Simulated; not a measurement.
## H_Se in ZnSe (F-43m), charge +2

Wanted: the geometry of H_Se at charge +2 in ZnSe (F-43m), and the states that it brings. We take a cell of 54 host atoms with 1 Se taken out and 1 H put in.

Calculated with an electronic-structure code; plane-wave PAW DFT, r2SCAN; relaxation and single points of a defect supercell at fixed charge in a uniform background.

### Step 1. The starting structure

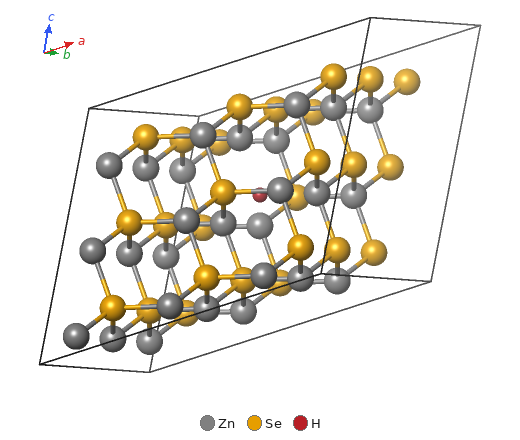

The starting structure, seen slightly off an axis (zinc grey, selenium orange, hydrogen red).

The cell holds 54 atoms: 27 Zn, 26 Se and 1 H. Its edges and angles: a = 12.017 Å, b = 12.017 Å, c = 12.017 Å, α = 60.0°, β = 60.0°, γ = 60.0°. It derives from ZnSe (space group F-43m). Nearest the centre at fractional (0.417, 0.417, 0.417): H28 at 0.00 Å, Zn45 at 2.45 Å, Zn33 at 2.45 Å, Zn29 at 2.45 Å, Zn27 at 2.45 Å, Se46 at 4.01 Å, Se34 at 4.01 Å, Se30 at 4.01 Å. The cell carries charge +2.

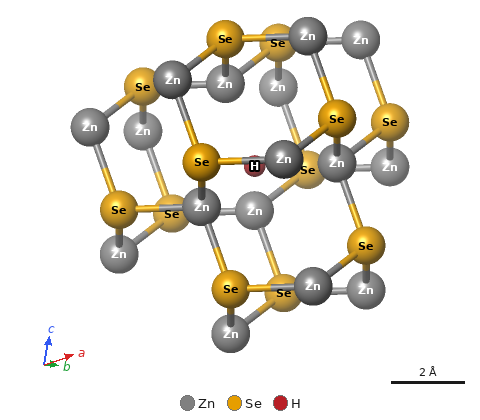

The atoms within 5 Å of the centre.

Coordinates:

```xyz
54
Lattice="0.0000 8.4973 8.4973 8.4973 0.0000 8.4973 8.4973 8.4973 0.0000" Properties=species:S:1:pos:R:3 pbc="T T T"
Zn    0.0000    0.0000    0.0000
Se    1.4162    1.4162    1.4162
Zn    2.8324    2.8324    0.0000
Se    4.2487    4.2487    1.4162
Zn    5.6649    5.6649    0.0000
Se    7.0811    7.0811    1.4162
Zn    2.8324    0.0000    2.8324
Se    4.2487    1.4162    4.2487
Zn    5.6649    2.8324    2.8324
Se    7.0811    4.2487    4.2487
Zn    8.4973    5.6649    2.8324
Se    9.9135    7.0811    4.2487
Zn    5.6649    0.0000    5.6649
Se    7.0811    1.4162    7.0811
Zn    8.4973    2.8324    5.6649
Se    9.9135    4.2487    7.0811
Zn   11.3298    5.6649    5.6649
Se   12.7460    7.0811    7.0811
Zn    0.0000    2.8324    2.8324
Se    1.4162    4.2487    4.2487
Zn    2.8324    5.6649    2.8324
Se    4.2487    7.0811    4.2487
Zn    5.6649    8.4973    2.8324
Se    7.0811    9.9135    4.2487
Zn    2.8324    2.8324    5.6649
Se    4.2487    4.2487    7.0811
Zn    5.6649    5.6649    5.6649
H     7.0811    7.0811    7.0811
Zn    8.4973    8.4973    5.6649
Se    9.9135    9.9135    7.0811
Zn    5.6649    2.8324    8.4973
Se    7.0811    4.2487    9.9135
Zn    8.4973    5.6649    8.4973
Se    9.9135    7.0811    9.9135
Zn   11.3298    8.4973    8.4973
Se   12.7460    9.9135    9.9135
Zn    0.0000    5.6649    5.6649
Se    1.4162    7.0811    7.0811
Zn    2.8324    8.4973    5.6649
Se    4.2487    9.9135    7.0811
Zn    5.6649   11.3298    5.6649
Se    7.0811   12.7460    7.0811
Zn    2.8324    5.6649    8.4973
Se    4.2487    7.0811    9.9135
Zn    5.6649    8.4973    8.4973
Se    7.0811    9.9135    9.9135
Zn    8.4973   11.3298    8.4973
Se    9.9135   12.7460    9.9135
Zn    5.6649    5.6649   11.3298
Se    7.0811    7.0811   12.7460
Zn    8.4973    8.4973   11.3298
Se    9.9135    9.9135   12.7460
Zn   11.3298   11.3298   11.3298
Se   12.7460   12.7460   12.7460
```

Known beforehand: the electronic dielectric constant, 7.48, and the static one, 10.54, computed on the host (DFPT, PBEsol, on the r2SCAN cell), and a cell off the functional's own equilibrium shifts the ionic part.

The cell's shortest repeat is 12.0 Å.

The run is spin-polarised, with the moment locked to 1 μB.

### Step 2. Relaxing the atoms, r2SCAN

Random displacements of about 0.05 Å break the site symmetry at the start, so that the relaxation can reach a distorted minimum if there is one. Forces are taken at one point at (¼, ¼, ¼). The cell holds 2 electrons fewer than the neutral one, with a uniform background that keeps it neutral on the whole. The electron count is odd, so at least one spin is unpaired; this run locks the moment at 1 μB.

Contents of qp2_M1.relax/input.yaml:

```yaml
crystal:
  lattice:
    - [0.0, 2.8324425, 2.8324425]
    - [2.8324425, 0.0, 2.8324425]
    - [2.8324425, 2.8324425, 0.0]
  atoms:
    - { symbol: Zn, position: [0.0, 0.0, 0.0] }
    - { symbol: Se, position: [0.25, 0.25, 0.25] }
  supercell: [3, 3, 3]
  defects: [{ substitution: { at: 27, symbol: H } }]
total_charge: 2
basis:
  ecutwfc: 500
  xc_grid: 2
hamiltonian:
  xc: r2scan
  pseudopotentials: { kind: paw, paw: { folder: soft_1 } }
kpoints:
  mp_grid: { grid: [1, 1, 1], shift: [0.25, 0.25, 0.25] }
magnetization:
  spin_polarized: true
  initial_magnetization: 1
  spin_locking: { lock_magnetization: hard }
scf:
  occupations: { method: fixed }
  max_iter: 60
output:
  forces: true
  charged_corrections: { epsilon: 7.48, static_epsilon: 10.54 }
relax:
  f_tol: 0.02
  max_steps: 80
  random_displacement: { amplitude: 0.05, seed: 4158 }
checkpoint:
  write: "../qp2_M1.relax.run"
  compress: false
  write_wavefunctions: true
  write_every: 100000
```

On the command line:

```console
$ dft run input.yaml --threads 32 --pin off --max-ram 56524MiB --backend cuda --events-out ev --progress --plain --runs-dir out --max-vram 78GiB
```

The log of the run:

```text
[... repeated set-up lines and file paths are left out, and long positions are rounded to six places ...]
Warning: This run holds its total moment fixed (magnetization.spin_locking.lock_magnetization: hard) and mixes its density by anderson or broyden (scf.mixing.algorithm, typed or taken by auto). Slabs  [...]
Engine: dft, aarch64-unknown-linux-gnu
[...]
Pseudopotential: Zn, paw, valence charge 12, recommended cutoff 500 eV (meta_gga), soft_1/Zn.paw
Pseudopotential: Se, paw, valence charge 16, recommended cutoff 500 eV (meta_gga), soft_1/Se.paw
Pseudopotential: H, paw, valence charge 1, recommended cutoff 500 eV (meta_gga), soft_1/H.paw
Functional definition: r2SCAN
[...]
Crystal: 54 atoms, lattice volume = 1227.092 Å³
Basis set: ecut = 500 eV, 30923 PW (Γ), exchange–correlation on 180×180×180 points (8 copies of the dense FFT grid, shifted against one another)
[...]
SCF 1 converged in 33 iterations: F = -232292.719566 eV  dr2 = 8.20e-8
[...]
relax step   1: F+E_penalty+E_count = -232292.71956576 eV  Δ(F+E_penalty+E_count) = +0.000e0 eV  max|allowed force component| = 7.483e-1 eV/Å  Δτ_max = 0.0000 Å  (33 SCF iters, dr2 threshold 1.00e-5 e [...]
[... the SCF cycles and remarks between the steps are left out from here to the last step ...]
relax step   7: F+E_penalty+E_count = -232293.77430459 eV  Δ(F+E_penalty+E_count) = -1.300e-1 eV  max|allowed force component| = 2.607e-1 eV/Å  Δτ_max = 0.1951 Å  (10 SCF iters, dr2 threshold 2.10e-5  [...]
[...]
SCF 9 converged in 10 iterations: F = -232293.838367 eV  dr2 = 3.28e-6
[...]
relax step  10: F+E_penalty+E_count = -232293.85907492 eV  Δ(F+E_penalty+E_count) = -1.483e-2 eV  max|allowed force component| = 2.754e-2 eV/Å  Δτ_max = 0.0677 Å  (14 SCF iters, accepted)
[...]
SCF 12 converged in 10 iterations: F = -232293.860047 eV  dr2 = 1.54e-8
[...]
SCF converged after 2 iterations
[...]
--- Relaxed structure (12 steps of the walk, 11 accepted, 0 SCFs on fresh bases) ---
[...]
```

Elapsed: 29 s, on 1 × NVIDIA GB200 with 32 threads of Arm Neoverse V2, shared host; peak memory 3.2 GiB.

Step by step:

| step | energy less that of the first step (eV) | largest force component (eV/Å) |
| --- | --- | --- |
| 1 | 0.0000 | 0.7483 |
| 2 | -0.4738 | 0.2223 |
| 3 | -0.5496 | 0.1150 |
| 4 | -0.6117 | 0.2773 |
| 5 | -0.7600 | 0.3835 |
| 6 | -0.9248 | 0.2358 |
| 7 | -1.0547 | 0.2607 |
| 8 | -1.1247 | 0.1514 |
| 9 | -1.1188 | 0.1634 |
| 10 | -1.1395 | 0.0275 |
| 11 | -1.1403 | 0.0213 |
| 12 | -1.1405 | 0.0053 |

Relaxation step 9 was tried and not accepted.

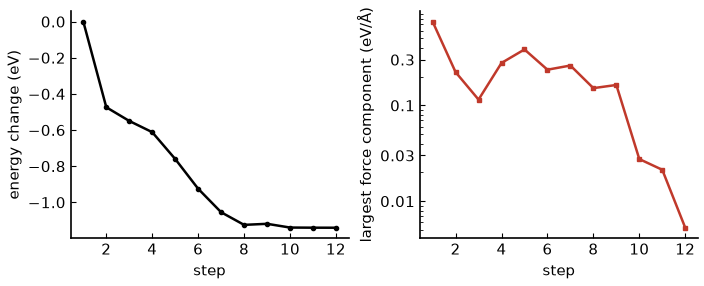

Energy and largest force along the relaxation.

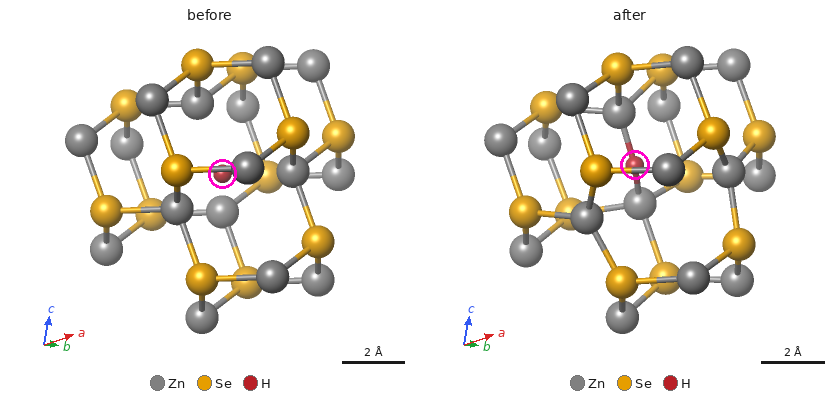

Before and after: the atoms that start within 5 Å of the centre. H28, which moves most, is ringed if it is among them.

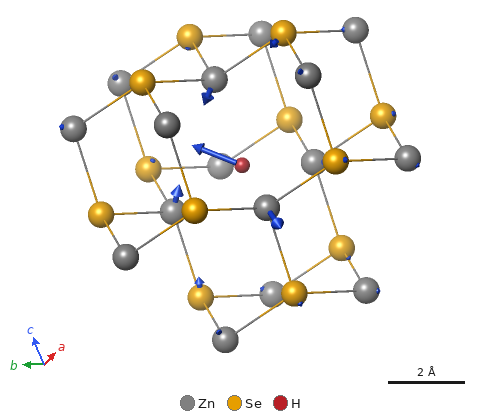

Displacements in the relaxation from the typed sites near the centre, exaggerated, the mean shift taken out; the longest in the cell stands for 0.81 Å.

The atoms that moved most (Å, from the sites as typed, ahead of the random displacement, the mean shift of all atoms taken out):

| atom | dx | dy | dz | length |
| --- | --- | --- | --- | --- |
| H28 | 0.807 | -0.011 | -0.010 | 0.807 |
| Zn27 | -0.353 | -0.316 | -0.316 | 0.569 |
| Zn45 | -0.328 | 0.305 | 0.305 | 0.542 |
| Zn33 | 0.025 | 0.230 | -0.233 | 0.329 |
| Zn29 | 0.025 | -0.233 | 0.230 | 0.328 |
| Se24 | 0.071 | -0.121 | 0.118 | 0.183 |
| Se32 | 0.069 | 0.118 | -0.121 | 0.183 |
| Se54 | 0.073 | -0.029 | -0.028 | 0.084 |

The largest force component ends at 0.0053 eV/Å, within the tolerance of 0.02 eV/Å. The energy fell by 1.14 eV, counted from the randomly displaced start.

Neighbours of H28 at the end:

| atom | distance (Å) |
| --- | --- |
| Zn33 | 1.790 |
| Zn29 | 1.792 |
| Se16 | 3.450 |
| Se12 | 3.450 |
| Se34 | 3.453 |
| Se30 | 3.453 |
| Zn45 | 3.537 |
| Zn27 | 3.545 |

### Step 3. Single point

Defect states can disperse in a cell of this size, so the energy is taken again at a 2×2×2 shifted mesh, on the relaxed structure. This run also reports how far each state near the gap is spread, and the spin density at the nuclei.

The sampling is now a 2×2×2 shifted mesh.

Contents of qp2_M1.point/input.yaml:

```yaml
crystal:
  checkpoint: "../qp2_M1.relax.run"
  host: checkpoint
total_charge: 2
basis:
  ecutwfc: 500
  xc_grid: 2
hamiltonian:
  xc: r2scan
  pseudopotentials: { kind: paw, paw: { folder: soft_1 } }
kpoints:
  mp_grid: { grid: [2, 2, 2], shift: [0.5, 0.5, 0.5] }
magnetization:
  spin_polarized: true
  initial_magnetization: 1
  spin_locking: { lock_magnetization: hard }
scf:
  occupations: { method: fermi_dirac, width: 0.01 }
  max_iter: 60
output:
  forces: true
  eigenvalues: true
  charged_corrections:
    epsilon: 7.48
    static_epsilon: 10.54
    defect_position: [0.416667, 0.416667, 0.416667]
  eigenstates: { localisation: true }
  populations: true
  efg: {}
checkpoint:
  read: "../qp2_M1.relax.run"
  write: "../qp2_M1.point.run"
  compress: false
  write_wavefunctions: false
  write_every: 100000
```

The log of the run:

```text
[...]
crystal.checkpoint: the structure is that of <dir>, a `relax` run, at its step 12: its result, under r2scan at a charge of 2 e; 54 atoms read, 0 with a starting moment; crystal.structure_sha256 for th [...]
[...]
Crystal: 54 atoms, lattice volume = 1227.092 Å³
Basis set: ecut = 500 eV, 30923 PW (Γ), exchange–correlation on 180×180×180 points (8 copies of the dense FFT grid, shifted against one another)
Bands: 444, of which v1, the nominal top of the filled ones, is band 370 counted from 1 (369 counted from 0)
[...]
k-points: 4 of 8 (time reversal used)
[...]
SCF iter   1: F=—  HF=-232296.534910 eV  |F-HF|=—  |Δ(HF+E_count)|=         —  Δρ=1.31e-3 (↑9.89e-4 ↓1.31e-3)  dr2=7.62e-2  dr2_τ=3.48e-4  dr2_m=2.10e-3  M=1.000 μB ∫|m|=1.136 μB  β_m=1.20  ethr=9.76e [...]
[...]
SCF 1 converged in 12 iterations: F = -232296.527289 eV  dr2 = 3.46e-8
[...]
SCF converged after 12 iterations
[...]
--- Löwdin populations: 54 sites ---
[...]
spilling = 0.006430 (of n_electrons = 739.000000)
[...]
```

Run time: 13 s. Hardware: 1 × NVIDIA GB200 with 32 threads; peak memory 3.8 GiB; 2.9 min of CPU time.

Under r2SCAN at a 2×2×2 shifted mesh the largest force component on this structure is 0.10 eV/Å.

From eigenstates.tsv, first k-point; energies on the run's zero. The participation number counts the atoms that a state is spread over, of 54; bands count from 0.

| spin | band | energy (eV) | occupation | participation | largest share on | share |
| --- | --- | --- | --- | --- | --- | --- |
| down | 362 | 5.298 | 1.00 | 31.3 | Se48 | 0.07 |
| down | 363 | 5.310 | 1.00 | 31.9 | Se20 | 0.07 |
| down | 364 | 5.359 | 1.00 | 38.6 | Se36 | 0.06 |
| down | 365 | 5.370 | 1.00 | 35.5 | Se32 | 0.05 |
| down | 366 | 5.492 | 1.00 | 37.4 | Se12 | 0.05 |
| down | 367 | 5.539 | 1.00 | 39.1 | Se32 | 0.05 |
| down | 368 | 5.887 | 0.00 | 35.8 | Se18 | 0.05 |
| down | 369 | 5.930 | 0.00 | 36.6 | Se18 | 0.05 |
| down | 370 | 8.424 | 0.00 | 48.6 | Zn27 | 0.05 |
| down | 371 | 9.062 | 0.00 | 32.7 | Zn27 | 0.10 |
| down | 372 | 9.156 | 0.00 | 10.8 | Zn29 | 0.18 |
| up | 364 | 5.324 | 1.00 | 35.9 | Se32 | 0.05 |
| up | 365 | 5.340 | 1.00 | 39.8 | Se36 | 0.05 |
| up | 366 | 5.452 | 1.00 | 37.4 | Se12 | 0.05 |
| up | 367 | 5.487 | 1.00 | 39.2 | Se32 | 0.05 |
| up | 368 | 5.842 | 1.00 | 36.0 | Se18 | 0.05 |
| up | 369 | 5.871 | 1.00 | 37.0 | Se18 | 0.04 |
| up | 370 | 8.418 | 0.00 | 48.5 | Zn27 | 0.05 |
| up | 371 | 9.061 | 0.00 | 32.1 | Zn27 | 0.10 |
| up | 372 | 9.146 | 0.00 | 10.8 | Zn29 | 0.18 |
| up | 373 | 9.185 | 0.00 | 26.5 | Zn27 | 0.14 |
| up | 374 | 9.349 | 0.00 | 31.3 | Zn45 | 0.09 |

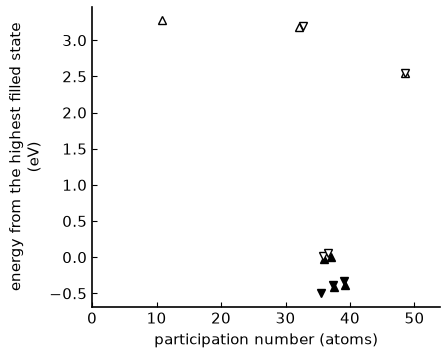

States next to the filling edge at the first k-point: energy against spread. Filled marks are occupied, open marks empty; triangles up and down are the spins.

The atoms' spheres hold 0.68 of the 1 μB, none over 0.04 μB.

Contact couplings A = (2/3) μ0 ge μB gN μN ρs / (2S h), for each element's most abundant magnetic isotope:

| atom | isotope | distance from the centre (Å) | contact spin density (e/Å³) | A (MHz) |
| --- | --- | --- | --- | --- |
| Se18 | 77Se | 5.66 | 0.137 | 17.4 |
| Se50 | 77Se | 5.65 | 0.120 | 15.2 |
| Se42 | 77Se | 5.66 | 0.120 | 15.2 |
| Se14 | 77Se | 5.67 | 0.116 | 14.8 |
| Se6 | 77Se | 5.68 | 0.116 | 14.8 |
| Se38 | 77Se | 5.71 | 0.110 | 13.9 |
| Se36 | 77Se | 6.90 | 0.0995 | 12.6 |
| Se20 | 77Se | 6.91 | 0.0960 | 12.2 |
| Se54 | 77Se | 6.89 | 0.0897 | 11.4 |
| Se32 | 77Se | 3.83 | 0.0849 | 10.8 |

From the caveats of place-levels on the r2SCAN run of this state at a 2×2×2 shifted mesh, each cut to its opening words:

- charge +2 (1 μB): it parts from the run at its places by a charge that spreads by about 3.2 Å along one vector (1.7 Å or more is wide), by its potential at epsilon 7.48, taken [...]
- charge +2 (1 μB): a band-filling correction moves a carrier to the host's band edge, which changes its energy by -0.503 eV
- charge +2 (1 μB): its sublattices stand up to 0.0084 Å off the host's, which by the two runs' forces adds about +0.01 eV to its energy against the host's, and moves the band [...]
- charge +2 (1 μB): its moments are held at its close (magnetization.spin_locking), by a field of 0.056 eV a Bohr magneton, and its energy and levels are of the state that this [...]
- charge +2 (1 μB): flagged: stability check not made

### Step 4. Results

| Property | Result |
| --- | --- |
| charge | +2 |
| total moment | 1.00 μB, locked in the input |
| energy gained in the first finished relaxation of this state as set up | 1.14 eV, from the randomly displaced start |
| largest displacement from the ideal sites | 0.81 Å |
| neighbours of H28 | Zn 1.79, Zn 1.79, Se 3.45, Se 3.45, Se 3.45, Se 3.45 Å |
| move of H28 off its site | 0.81 Å |
| states at the filling edge | filled in part |

At charge +2 the cell relaxes by 1.14 eV from its start (a figure that depends in part on that start) in its first finished relaxation; after the last one (r2SCAN) atoms stand up to 0.81 Å from the ideal sites. place-levels (r2SCAN) holds charge +2 at 1 μB, and puts (+2/+1) at 0.00 eV (with band filling) above the valence top, with a gap of 1.86 eV. The energy fell by 1.140 eV from the randomly displaced start; against the sites as typed, H28 ends farthest off, by 0.81 Å, once the mean shift is taken out. H28 ends 0.80 Å from where it was put, so the defect's name tells the start alone. Against a neutral run at the same places, place-levels reads the difference in charge as wide (3.17 Å where it is widest against the cell, wide from 1.70 Å); the carrier so read can be that of either run. Under r2SCAN at a 2×2×2 shifted mesh, some levels at the filling edge are filled in part, under a smearing of 0.01 eV. Under r2SCAN at a 2×2×2 shifted mesh, the place-levels run that reads this state adds a band-filling term of -0.50 eV, which it does where it finds carriers beyond a band edge of the host. Under r2SCAN the spin or a carrier reads as spread out; as far as it is, those hyperfine couplings shrink as the cell grows and aren't those of a centre alone. Keep in mind: r2SCAN makes the gap too small and tends to spread out bound carriers.

[Logs are printed without paths, hosts, clocks, repeated set-up lines and the standing remarks that a program may print on its own settings, such as how far it seeks lower states.]

[Hosts, paths, dates, database ids (printed as entryN), source tags and the programs' standing remarks are cut or masked in the printed files.]

[A defect's name tells the site on which it was built; relaxed atoms can leave that site.]

[For some hosts the program warned that the k-mesh of the response run may be too coarse for force constants and the static dielectric constant; such warnings are not shown here.]
